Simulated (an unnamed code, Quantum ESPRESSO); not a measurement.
# Lattice dynamics of GaN (F-43m) in two programs, part 4 of 4

Wanted: phonon bands, density of states and zone-centre response of GaN (F-43m).

Quantum ESPRESSO 7.5; DFT LDA, scalar-relativistic, plane waves, JTH PAW pseudopotentials.

So far. Step 9 (Zone-centre analysis): The rule moves no optical mode by more than 0.1 cm⁻¹. Step 11 (The LO-TO splitting (1 0 0)): The field moves one mode, from 552 to 731 cm⁻¹; the others stay.

### 13. The same in the unnamed code

The same cell goes through another code, with its own cutoff. The potentials differ. Its k mesh is centred on Γ.

This step: DFT LDA, scalar-relativistic, plane waves, PAW (unnamed code).

The input, input.yaml:

```yaml
crystal:
  lattice:
    - [-2.2284993911, 0.0, 2.2284993911]
    - [0.0, 2.2284993911, 2.2284993911]
    - [-2.2284993911, 2.2284993911, 0.0]
  atoms:
    - { symbol: Ga, position: [0.0, 0.0, 0.0] }
    - { symbol: "N", position: [0.75, 0.75, 0.75] }
kpoints:
  mp_grid: { grid: [12, 12, 12] }
hamiltonian:
  xc: lda
scf:
  occupations: { method: fixed }
output:
  eigenvalues: true
phonons:
  method: dfpt
  dielectric: true
  rigid_motions: translations
  qmesh: [4, 4, 4]
  temperatures: { t_max: 1000, t_step: 50 }
  qpath:
    path:
      - [[0.0, 0.0, 0.0], [0.0, 0.5, 0.5], [0.0, 0.625, 0.375]]
      - [[-0.375, 0.375, 0.0], [0.0, 0.0, 0.0], [0.0, 0.5, 0.0], [-0.25, 0.5, 0.25], [0.0, 0.5, 0.5]]
    npoints: 12
```

The run is started by

```bash
$ dft run input.yaml --threads 4 --pin off --max-ram 16384MiB --backend cpu --events-out ev --progress --plain --runs-dir out
```

Numbers of over 12 decimals in the logs are rounded to 6 here.

What it wrote:

```text
Warning: phonons: the dynamical matrix that this run interpolates holds no multipole term above the dipole-dipole one, and a site of this crystal is no centre of inversion, so its interpolated transverse optical and acoustic branches and sound speeds can stay off near Gamma, and the density of states and the thermodynamics with them. What a run solves at a wave vector of phonons.qpoints, Gamma apart, where the deck admits one, is free of this, and under fd what a larger phonons.supercell samples
Engine: dft, aarch64-unknown-linux-gnu
Pseudopotentials: kind: paw
Pseudopotential: Ga, paw, valence charge 13, recommended cutoff 420 eV (normal), Ga.paw
Pseudopotential: N, paw, valence charge 5, recommended cutoff 420 eV (normal), N.paw
Functional definition: SPW92
  exchange = slater_x
  correlation = pw_c
Crystal: 2 atoms, lattice volume = 22.134 Å³
Basis set: ecut = 420 eV, 411 PW (Γ), exchange–correlation on 48×48×48 points (8 copies of the dense FFT grid, shifted against one another)
Bands: 13, of which v1, the nominal top of the filled ones, is band 9 counted from 1 (8 counted from 0)
Symmetry: 24 space group operations
k-points: 280 of 1728 (irreducible under 4 space group operations, time reversal used)
Non-local potential: Ga, projectors of the file, l = 0: 2, l = 1: 2, l = 2: 3, l = 3: 1
Non-local potential: N, projectors of the file, l = 0: 2, l = 1: 2, l = 2: 1
PAW form: soft (Blöchl's): semilocal exchange-correlation on the pseudo side does not see the compensation charge
PAW frozen core: Ga, regenerated for the run's functional, and the local potential with it (the file was generated under x = pbe(κ = 0.804, μ = 0.219515), c = pbe(β = 0.066725))
PAW frozen core: N, regenerated for the run's functional, and the local potential with it (the file was generated under x = pbe(κ = 0.804, μ = 0.219515), c = pbe(β = 0.066725))
PAW one-centre angular grid: Ga, 590 points (default); XC on 64 Gauss nodes
PAW one-centre angular grid: N, 110 points (default); XC on 64 Gauss nodes
Initial density: superposition of atomic densities (neutral atoms: chi_scale 0, normalization atom), corrected by the library's trained network
Initial wavefunctions: pseudopotential atomic-orbital guess
Functional: x = slater, c = lda
SCF iter   1: F=—  HF=-4082.094043 eV  |F-HF|=—  |Δ(HF+E_count)|=         —  Δρ=1.30e-2  dr2=3.52e-2  ethr=1.77e-3  ⟨swp⟩=4.4  Hψ=16912  notcnv=0  defer=414
preconditioner: auto → none  [insulator: Δε(μ)=1.845 eV  Ē_g=18.889 eV  n_scr=8 (ndim 8)  ℏωp=33.5 eV  f_vac=0.000  ε∞_Penn≈4.1]
SCF iter   2: F=—  HF=-4082.085414 eV  |F-HF|=—  |Δ(HF+E_count)|=   8.63e-3  Δρ=6.31e-3  dr2=6.01e-3  ethr=1.96e-4  ⟨swp⟩=2.4  Hψ=7510  notcnv=0  defer=558
SCF iter   3: F=—  HF=-4082.083566 eV  |F-HF|=—  |Δ(HF+E_count)|=   1.85e-3  Δρ=1.69e-3  dr2=2.55e-4  ethr=3.34e-5  ⟨swp⟩=2.0  Hψ=4966  notcnv=0  defer=558
SCF iter   4: F=—  HF=-4082.083467 eV  |F-HF|=—  |Δ(HF+E_count)|=   9.89e-5  Δρ=5.86e-4  dr2=2.40e-5  ethr=1.41e-6  ⟨swp⟩=3.0  Hψ=6561  notcnv=0  defer=556
SCF iter   5: F=—  HF=-4082.083451 eV  |F-HF|=—  |Δ(HF+E_count)|=   1.53e-5  Δρ=3.58e-5  dr2=1.40e-7  ethr=1.34e-7  ⟨swp⟩=2.0  Hψ=5939  notcnv=0
SCF iter   6: F=—  HF=-4082.083453 eV  |F-HF|=—  |Δ(HF+E_count)|=   1.26e-6  Δρ=7.55e-6  dr2=6.17e-9  ethr=7.80e-10  ⟨swp⟩=2.3  Hψ=5841  notcnv=0
SCF iter   7: F=—  HF=-4082.083453 eV  |F-HF|=—  |Δ(HF+E_count)|=   1.23e-9  Δρ=1.69e-6  dr2=2.91e-10  ethr=3.43e-11  ⟨swp⟩=2.5  Hψ=5351  notcnv=0
SCF iter   8: F=-4082.083453 eV  HF=-4082.083453 eV  |F-HF|=1.82e-12  |Δ(HF+E_count)|=  3.37e-11  Δρ=4.09e-8  dr2=1.11e-13  ethr=1.00e-12  ⟨swp⟩=5.8  Hψ=18440  notcnv=0
SCF 1 converged in 8 iterations: F = -4082.083453 eV  dr2 = 1.11e-13
  greatest PAW one-centre occupation: 0.996 electrons in one spin orbital (limit 2), on the Ga atom at site 0 (counted from 0), in its partial waves of l = 2
NSCF: frozen V_eff on 2 k-points
DFPT response loops at Γ: preconditioner auto → none (the input reference at scf.mixing.eps_inf says where Resta's filter doesn't serve); β = 0.50; Broyden in place of MSR1
── the response to a field inside a basis, on 12×12×12 k-points: an SCF that follows is theirs, and a resumed run solves both again ──
Bands: 10, of which v1, the nominal top of the filled ones, is band 9 counted from 1 (8 counted from 0)
k-points: 182 of 1728 (irreducible under 6 space group operations, time reversal used)
Initial density: handed on by an earlier stage of this run
Initial wavefunctions: pseudopotential atomic-orbital guess (no wavefunctions were taken with the density)
Eigensolver: Dense (182 Hₖ)
SCF iter   1: F=—  HF=-4082.088220 eV  |F-HF|=—  |Δ(HF+E_count)|=         —  Δρ=7.60e-4  dr2=2.06e-5  ethr=1.00e-1
preconditioner: auto → none  [insulator: Δε(μ)=2.171 eV  Ē_g=15.405 eV  n_scr=8 (ndim 8)  ℏωp=33.5 eV  f_vac=0.000  ε∞_Penn≈5.7]
SCF iter   2: F=—  HF=-4082.088220 eV  |F-HF|=—  |Δ(HF+E_count)|=   3.22e-7  Δρ=3.87e-4  dr2=8.25e-6  ethr=1.15e-7
SCF iter   3: F=—  HF=-4082.088222 eV  |F-HF|=—  |Δ(HF+E_count)|=   2.42e-6  Δρ=1.68e-4  dr2=4.69e-6  ethr=4.58e-8
SCF iter   4: F=-4082.088221 eV  HF=-4082.088221 eV  |F-HF|=3.09e-10  |Δ(HF+E_count)|=   1.65e-6  Δρ=1.62e-5  dr2=1.69e-8  ethr=2.60e-8
SCF 1 converged in 4 iterations: F = -4082.088221 eV  dr2 = 1.69e-8
  greatest PAW one-centre occupation: 0.995 electrons in one spin orbital (limit 2), on the Ga atom at site 0 (counted from 0), in its partial waves of l = 2
DFPT response loops at Γ: mixed as the last ones told, above
NSCF: frozen V_eff on 72 k-points
NSCF: frozen V_eff on 1872 k-points
DFPT response loops at q = (0, 0, 0.25) (fractional): mixed as the last ones told, above
NSCF: frozen V_eff on 952 k-points
DFPT response loops at q = (0, 0, -0.5) (fractional): preconditioner auto → Resta (q_TF=auto, 2.636 Å⁻¹)  ε∞=5.5 (no band partly filled); β = 1.00, the filter's whole step (`scf.mixing.beta` (0.50) is not read by the response loops at its default; to damp them type it under 1.00, their step now; it binds the ground state too); Broyden in place of MSR1
NSCF: frozen V_eff on 1020 k-points
DFPT response loops at q = (0, 0.25, 0.25) (fractional): preconditioner auto → none (the input reference at scf.mixing.eps_inf says where Resta's filter doesn't serve); β = 0.50; Broyden in place of MSR1
NSCF: frozen V_eff on 3456 k-points
DFPT response loops at q = (0, 0.25, -0.5) (fractional): preconditioner auto → Resta (q_TF=auto, 2.636 Å⁻¹)  ε∞=5.5 (no band partly filled); β = 1.00, the filter's whole step (`scf.mixing.beta` (0.50) is not read by the response loops at its default; to damp them type it under 1.00, their step now; it binds the ground state too); Broyden in place of MSR1
NSCF: frozen V_eff on 1872 k-points
DFPT response loops at q = (0, 0.25, -0.25) (fractional): preconditioner auto → none (the input reference at scf.mixing.eps_inf says where Resta's filter doesn't serve); β = 0.50; Broyden in place of MSR1
NSCF: frozen V_eff on 560 k-points
DFPT response loops at q = (0, -0.5, -0.5) (fractional): preconditioner auto → Resta (q_TF=auto, 2.636 Å⁻¹)  ε∞=5.5 (no band partly filled); β = 1.00, the filter's whole step (`scf.mixing.beta` (0.50) is not read by the response loops at its default; to damp them type it under 1.00, their step now; it binds the ground state too); Broyden in place of MSR1
NSCF: frozen V_eff on 1020 k-points
DFPT response loops at q = (0.25, -0.5, -0.25) (fractional): preconditioner auto → none (the input reference at scf.mixing.eps_inf says where Resta's filter doesn't serve); β = 0.50; Broyden in place of MSR1
SCF converged after 8 iterations
Free energy (F): -4082.083453 eV
Harris-Foulkes:  -4082.083453 eV  (|F-HF|=1.82e-12)
Internal energy: -4082.083453 eV  (E = F + TS)
E sigma→0 (E₀):  -4082.083453 eV
Fermi energy:    9.800363 eV
--- Per-component energies (eV) ---
  E_band       = -4.922945
  E_kinetic    = 247.916728
  E_local      = -1926.943748  (includes V_loc(G=0)·N_el)
  E_nonlocal   = 477.632823
  E_hartree    = 885.926955
  E_xc         = -128.222257
  E_vxc        = -134.694164  (∫ρ·V_xc dr)
  E_paw        = -2034.958325  (= ΣΔE_a)
  E_vpaw       = -440.688495  (= ΣTr[D̂ρ^β])
  E_aug_tail   = 0.000007  (compensation charges beyond the density's cutoff)
  E_ewald      = -1605.244160
  E_core_change = 1.808524  (= ΣΔE_core)
  E_smearing   = -0.000000  (= −TS)
  E_closure    = -0.000000  (closes the sum)
  Σ components = -4082.083453   (vs F -4082.083453, Δ=0.00e0)
--- Band table (eV; the first three rows and the last of 280) ---
  k-point 0: bands = [... 5 lower, -3.4777, 9.8004, 9.8004, 9.8004, 11.7484, 20.1258, 20.1258, 20.1258]
  k-point 1: bands = [... 5 lower, -3.4788, 8.9882, 9.7198, 9.7198, 12.3738, 19.7576, 20.2486, 20.2486]
  k-point 2: bands = [... 5 lower, -3.4795, 7.5041, 9.5120, 9.5120, 13.3001, 19.0770, 20.4960, 20.4960]
  k-point 279: bands = [... 5 lower, -1.6083, 3.4481, 6.9473, 6.9473, 13.0678, 16.4706, 21.5354, 23.8938]
--- Phonons (Γ-DFPT): 2 representative perturbations + reference, on 280 of 1728 k-points (Σ response iterations 6) ---
  k mesh reduced under 4 symmetry operations, with k and −k counted as one. Each operation leaves every solved perturbation unchanged. A smaller set is not considered because the run solves the response to a homogeneous field
  ASR residual: 1.343e-5 → 0.000e0 eV/Å²; symmetrization residual: 7.697e-7 eV/Å²
  ASR residual per site (eV/Å²): 1.34e-5 3.14e-7
  Γ frequencies (cm⁻¹): 0.00 0.00 0.00 551.92 551.92 551.92
  ε∞ (high-frequency dielectric tensor):
        5.772993    -0.000000     0.000000
       -0.000000     5.772993     0.000000
        0.000000     0.000000     5.772993
  ε⁰ (static dielectric tensor: ions relaxed, cell fixed):
       10.114565     0.000000     0.000000
        0.000000    10.114565     0.000000
        0.000000     0.000000    10.114565
  ε⁰ − ε∞ (ionic part):
        4.341571     0.000000     0.000000
        0.000000     4.341571     0.000000
        0.000000     0.000000     4.341571
  softest optical mode at Γ: 551.92 cm⁻¹; the repairs (sum rule, projections) moved no ω² at Γ by more than (0.38 cm⁻¹)²
  Born effective charges Z* (e; rows j = field, columns β = displacement):
    site 0:
         2.63418    0.00000    0.00000
         0.00000    2.63418   -0.00000
         0.00000    0.00000    2.63418
    site 1:
        -2.63418   -0.00000   -0.00000
        -0.00000   -2.63418    0.00000
        -0.00000   -0.00000   -2.63418
  Z* charge neutrality: 8.648e-4 e pre-enforcement
  solved inside a basis spanned on kpoints, on 12×12×12 k-points, its susceptibility summed on 16×16×16: ε∞ is read to err by 1.5e-2, Z* by 1.4e-2 e (field_mesh: kpoints solves on kpoints); Z* is corrected for what the basis lacks
  optical modes at Γ without the LO–TO term, one row a degenerate level:
      ω (cm⁻¹)  modes    IR ((D/Å)²/amu)
        551.92      3            41.1751
  optical modes at Γ + LO–TO along q̂ = [1.0000, 0.0000, 0.0000]:
      ω (cm⁻¹)  modes    IR ((D/Å)²/amu)
        551.92      2            27.4500
        730.55      1            13.7250
  optical modes at Γ + LO–TO along q̂ = [0.0000, 1.0000, 0.0000]:
      ω (cm⁻¹)  modes    IR ((D/Å)²/amu)
        551.92      2            27.4500
        730.55      1            13.7250
  optical modes at Γ + LO–TO along q̂ = [0.0000, 0.0000, 1.0000]:
      ω (cm⁻¹)  modes    IR ((D/Å)²/amu)
        551.92      2            27.4500
        730.55      1            13.7250
--- Phonons (arbitrary-q DFPT): 8 irreducible q on the 4×4×4 mesh ---
  q = [0.0000, 0.0000, 0.0000] (star 1, of the zone-centre solve; hermiticity 1.18e-7, symmetrization 1.17e-13): -0.00 -0.00 -0.00 551.92 551.92 551.92
  q = [0.0000, 0.0000, 0.2500] (star 8, 2 solved perturbations on 936 of 1728 k-point pairs; hermiticity 2.49e-7, symmetrization 1.92e-13): 104.38 104.38 239.85 566.10 566.10 715.39
  q = [0.0000, 0.0000, -0.5000] (star 4, 2 solved perturbations on 476 of 1728 k-point pairs; hermiticity 2.18e-7, symmetrization 2.98e-13): 137.51 137.51 340.80 575.83 575.83 697.26
  q = [0.0000, 0.2500, 0.2500] (star 6, 4 solved perturbations in 1608 linear systems a pass and spin channel, the states on 510 of 1728 k-point pairs; hermiticity 2.85e-7, symmetrization 3.33e-14): 149.95 149.95 234.77 589.11 589.11 714.45
  q = [0.0000, 0.2500, -0.5000] (star 24, 4 solved perturbations in 5328 linear systems a pass and spin channel, the states on 1728 of 1728 k-point pairs; hermiticity 2.91e-7, symmetrization 9.23e-14): 173.42 215.31 308.86 598.05 628.83 690.61
  q = [0.0000, 0.2500, -0.2500] (star 12, 4 solved perturbations in 2892 linear systems a pass and spin channel, the states on 936 of 1728 k-point pairs; hermiticity 2.66e-7, symmetrization 1.10e-13): 148.38 215.19 284.49 578.93 630.03 695.53
  q = [0.0000, -0.5000, -0.5000] (star 3, 4 solved perturbations in 886 linear systems a pass and spin channel, the states on 280 of 1728 k-point pairs; hermiticity 3.30e-7, symmetrization 2.98e-14): 193.22 193.22 346.37 615.04 615.04 687.78
  q = [0.2500, -0.5000, -0.2500] (star 6, 4 solved perturbations in 1544 linear systems a pass and spin channel, the states on 510 of 1728 k-point pairs; hermiticity 3.05e-7, symmetrization 8.56e-14): 210.84 244.78 301.53 626.68 637.41 680.94
  sum rule: each row above includes the acoustic sum rule's correction from the zone centre's row sums; it moved no ω² by more than (0.23 cm⁻¹)²
  mesh force constants: q→R imaginary residual 4.31e-18; ASR residual 1.343e-5 → 0.000e0 eV/Å²; symmetrization residual 1.421e-14 eV/Å²
  interpolated dispersion: 75 rows × 6 modes
  density of states and harmonic sums: on the 24×24×24 q-mesh, interpolated from the force constants of a 4×4×4 supercell (with the dipole–dipole term)
  largest difference from the sums on the solved wave vectors: F 8.67e-3 eV, S 1.27e-5 and C_V 3.97e-6 eV/K
  zero-point energy: 0.157305 eV/cell   skipped modes (ω ≤ 0): 3   left out of the sums: 3.62e-5 of the cell's modes: C_V's classical limit lies that fraction below 3 k_B per atom; for a crystal, a wire or a layer, F and S can be off by more, and a phonons.interpolated_qmesh denser along its periods is the remedy for the sampling
```

Run time: 3.5 min. Hardware: 4 threads of Arm Neoverse N1, shared host; peak memory 1.6 GiB.

This step gave:

```yaml
gap_on_the_k_mesh: 1.948 eV
sum_rule_residual_before_enforcement: 1.34e-5 eV/Å²
miss_of_the_charge_sum_rule: 8.65e-4 e
estimated_error_of_the_dielectric_tensor: 0.01549
estimated_error_of_the_born_charges: 0.01405 e
mean_frequency: 422.9 cm⁻¹
debye_temperature_second_moment: 885 K
logarithmic_mean_frequency: 355.9 cm⁻¹
highest_optical_zone_centre_mode_no_lo_to_term: 551.9 cm⁻¹
lowest_optical_zone_centre_mode: 551.9 cm⁻¹
mean_high_frequency_dielectric_constant: 5.773
largest_born_charge_in_size_third_of_the_trace: 2.634 e
mean_static_dielectric_constant: 10.11
highest_mode_moved_by_the_lo_to_term: 730.5 cm⁻¹
```

Transverse modes. Lines of the infrared spectrum (strongest = 100):

| position (cm⁻¹) | label | IR intensity ((D/Å)²/amu), degenerate modes summed, relative |
| --- | --- | --- |
| 552 | T2 | 100 |

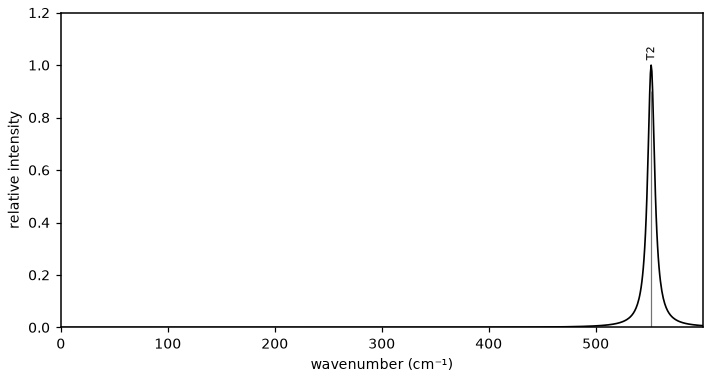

The infrared spectrum, broadened with Lorentzians of width 8 cm⁻¹; bars mark the lines.

### 14. The two compared: QE JTH and the unnamed code, PAW

Worked out from the results:

```yaml
root_mean_square_difference: 0.78 cm⁻¹
largest_difference: 1.37 cm⁻¹
root_mean_square_difference_on_the_path: 0.7 cm⁻¹
largest_difference_on_the_path: 1.4 cm⁻¹
```

The 12 of 45 modes that differ most. Frequencies side by side:

| q (reciprocal lattice) | mode | QE JTH (cm⁻¹) | unnamed code, PAW (cm⁻¹) |
| --- | --- | --- | --- |
| 0 0 0.25 | 6 | 716.6 | 715.4 |
| 0 0 -0.5 | 6 | 698.4 | 697.3 |
| 0 0.25 0.25 | 4 | 590.1 | 589.1 |
| 0 0.25 0.25 | 5 | 590.1 | 589.1 |
| 0 0.25 0.25 | 6 | 715.6 | 714.5 |
| 0 0.25 -0.5 | 4 | 599.1 | 598 |
| 0 0.25 -0.5 | 6 | 691.7 | 690.6 |
| 0 0.25 -0.25 | 6 | 696.8 | 695.5 |
| 0 -0.5 -0.5 | 3 | 347.4 | 346.4 |
| 0 -0.5 -0.5 | 4 | 616.4 | 615 |
| 0 -0.5 -0.5 | 5 | 616.4 | 615 |
| 0.25 -0.5 -0.25 | 4 | 627.9 | 626.7 |

The two runs side by side. Further quantities:

| quantity | QE JTH | unnamed code, PAW |
| --- | --- | --- |
| mean ε∞ | 5.752 | 5.773 |
| largest Born charge in size (e; the first before, the second after the charge sum rule) | 2.632 | 2.634 |

The interpolated bands of the two lie on top of each other.

At the solved wavevectors the largest difference (acoustic modes at Γ apart) is 0.2 % of the highest mode.

### 15. What came out

* space group after relaxation: F-43m
* volume per atom: 11.1 Å³
* gap on the k-mesh: 1.94 eV
* highest optical zone-centre mode (no LO-TO term): 552.4 cm⁻¹
* highest mode moved by the LO-TO term: 730.9 cm⁻¹
* mean high-frequency dielectric constant: 5.75
* largest Born charge in size (third of the trace): 2.63 e
* mean static dielectric constant: 10.1
* q mesh: 4×4×4
* lowest mode on the q mesh (acoustic ones at the zone centre apart): 104.3 cm⁻¹
* zero-point energy per atom: 78.8 meV
* heat capacity at 300 K: 17.5 J/(mol atoms K)
* vibrational entropy at 300 K: 16.1 J/(mol atoms K)
* imaginary modes on the q mesh: none
* largest difference from the unnamed code, PAW: 1.37 cm⁻¹

What this shows: GaN (F-43m) is dynamically stable on the 4×4×4 mesh; its spectrum reaches 731 cm⁻¹. At the LDA level the optical modes of GaN (F-43m) at the zone centre (no LO-TO term) lie at 552 cm⁻¹. The base run is for a cell under -0.31 GPa; after a relaxation such a stress comes from settings that changed since (cutoff, k mesh or smearing). Along the directions run, the highest mode that the macroscopic field moves lies at 731 cm⁻¹. Lattice motion raises the mean dielectric constant from 5.752 to 10.07. The Born charge of Ga is 2.626 e against a formal charge of +3, somewhat under it. The Lyddane-Sachs-Teller relation holds: (ωLO/ωTO)² is 1.75 and ε₀/ε∞ is 1.75. QE JTH and the unnamed code, PAW differ by 0.8 cm⁻¹ in the root mean square and by 1.4 cm⁻¹ at most, 0.2 % of the highest mode compared (acoustic modes at Γ left out; ph.x's values are those before the sum rule); the two use different potentials, and the cell was not relaxed for the second set. These are harmonic frequencies at zero temperature: anharmonic shifts and linewidths and thermal expansion are left out. The structure comes from a database and need not be the phase that is stable at ambient conditions.

[Host names and launcher messages were left out of these logs when they were recorded.]

[Logs are printed without paths, hosts, clocks, repeated set-up lines and the standing remarks that a program may print on its own settings, such as how far it seeks lower states.]

[Hosts, paths, dates, database ids (printed as entryN), source tags and the programs' standing remarks are cut or masked in the printed files.]
